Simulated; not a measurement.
# F on the O site in LaOF: how the atoms around it move

F on the O site in LaOF, a crystal with space group P4/nmm: charge state +1, in a supercell of 72 atoms. The atoms were relaxed with PBEsol.

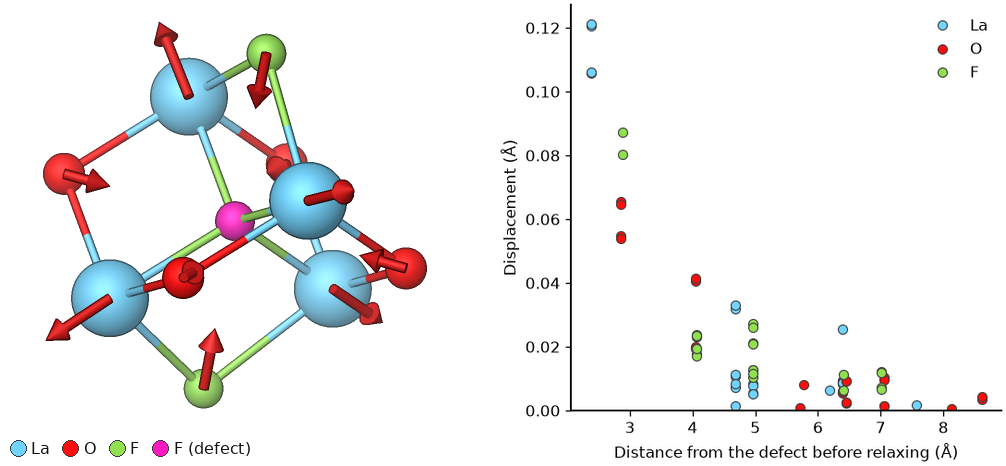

Left: the surroundings of the defect before relaxing, with arrows 12 times as long as the displacements. Right: how far each other atom moves.

The nearest neighbours of the F atom are four La. Their distance from it grows from 2.37 to 2.49 Å on average. The largest displacement of another atom is 0.12 Å; beyond 4.5 Å, half the shortest distance between a defect and its periodic image, no atom moves by more than 0.04 Å.

Cost of the run (relaxation of atoms, PBEsol, La24O23F25, 72 atoms, charge +1, k-mesh 1×1×1, cutoff 420 eV): 84 s of wall time on 4 threads of Intel Xeon Platinum 8259CL at 2.50GHz (Skylake/Cascade Lake), shared host.
